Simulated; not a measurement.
# The crystal structure of CaMg₃Si₄O₁₂

CaMg₃Si₄O₁₂ (space group C2, No. 5), with a = 9.728 Å, b = 8.887 Å, c = 5.249 Å and β = 107.0°. This is the relaxed structure, by PBEsol.

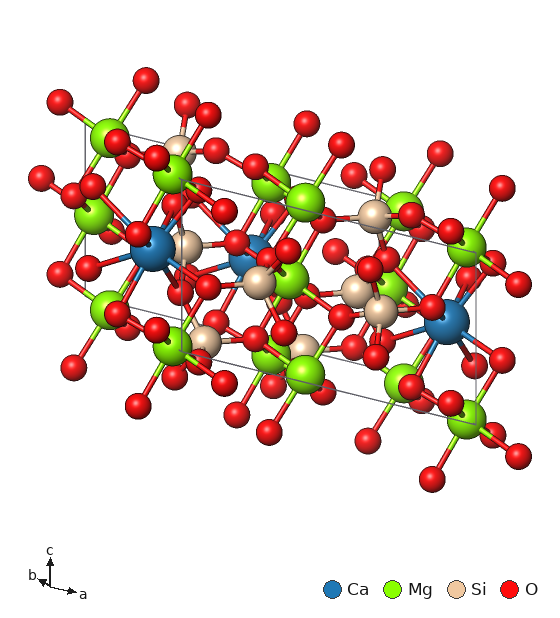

The frame is the conventional cell. Atoms beyond the cell are drawn where they complete the neighbours of those inside.

**How many O atoms surround each Ca, and how far away?** Eight O, 2.27–2.65 Å away.

**How many O atoms surround each Si, and how are they arranged?** Four O, at the corners of a distorted tetrahedron, 1.60–1.68 Å away.

The structure is taken as given: this run doesn't tell whether it is the form that the compound takes at room conditions.

Cost of the run (cell relaxation, PBEsol, CaMg3Si4O12, 20 atoms, k-mesh 5×5×6, cutoff 420 eV): 4.5 min of wall time on 4 threads of Arm Neoverse V1, shared host.
